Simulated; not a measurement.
**Single-point calculation of Al$_{2}$BH$_{5}$O**

The run: single-point calculation of Al$_{2}$BH$_{5}$O. Method and program: RKS PBE-D4/def2-TZVPP.

The geometry comes from this level: PBE0-D4/def2-TZVP.

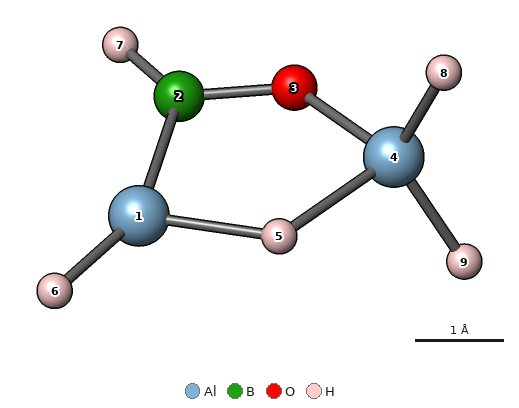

Figure 1. The structure (ball-and-stick view, seen at a tilt; atoms are numbered from 1 in the order of the input). Sticks mark near contacts. Bond lengths as drawn: Al–B 2.16 Å, Al–H 1.58 to 1.85 Å, Al–O 1.78 Å, B–H 1.20 Å and B–O 1.32 Å.

**Key numbers**

- outcome: converged
- total energy: −15990.3668 eV
- mean-field energy: −15990.1866 eV
- dispersion energy: −0.1802 eV
- SCF solution under orbital rotations: stable
- hardware: 2 threads of Arm Neoverse V2, 23 GiB of memory available, shared host
- wall time: 2.8 s (CPU time 5.4 s)
- peak memory: 0.25 GiB

**Input file**
```yaml
crystal:
  periodic: [false, false, false]
  atoms:
    - {symbol: Al, position_ang: [0.686766, 1.226724, -0.855435]}
    - {symbol: B, position_ang: [0.474820, -0.887855, -1.258881]}
    - {symbol: O, position_ang: [-0.166372, -1.342071, -0.194486]}
    - {symbol: Al, position_ang: [-0.726545, -0.442593, 1.233966]}
    - {symbol: H, position_ang: [-0.101970, 1.190344, 0.642403]}
    - {symbol: H, position_ang: [1.149871, 2.713736, -1.174950]}
    - {symbol: H, position_ang: [0.808013, -1.594202, -2.172991]}
    - {symbol: H, position_ang: [0.165904, -0.672108, 2.522475]}
    - {symbol: H, position_ang: [-2.290490, -0.191975, 1.257896]}
basis:
  gaussian: {orbitals: def2-TZVPP}
hamiltonian: {xc: pbe, dispersion: d4}
```

Run as:
```bash
dft run in.yaml --threads 2 --pin off --events-out ev --progress --plain --max-ram 4352MiB
```

**The program's output**
```
Functional definition: PBE
  name "PBE"
  cite "Perdew, Burke & Ernzerhof, Phys. Rev. Lett. 77, 3865 (1996) doi:10.1103/PhysRevLett.77.3865"
  parent pbe
  parameter kappa = 0.804
  parameter beta = 0.06672455060314922
  exchange = pbe_x(kappa = kappa, mu = beta*pi^2/3)
  correlation = pbe_c(beta = beta)
1153 factors; their error is unknown
mean field evaluation 1: about -15981.2205 eV, gradient 6.6e1 eV
mean field evaluation 2: about -15873.7868 eV, gradient 1.9e2 eV
mean field evaluation 4: about -15989.4771 eV, gradient 1.8e1 eV
mean field evaluation 8: about -15990.1982 eV, gradient 2.5e-1 eV
mean field evaluation 16: about -15990.1866 eV, gradient 9.7e-5 eV
mean field -15990.18657343 eV, -587.6285180360 hartree, gradient 3.2e-5 eV, S^2 0.000000; 0 other end points of the search recorded, 0 dependent functions left out
reference -15990.18662701 eV, -587.6285200048 hartree; 22, 22 occupied and 194, 194 virtual orbitals, 1153 factors
Total energy: -15990.36679787 eV, -587.6351411620 hartree
```
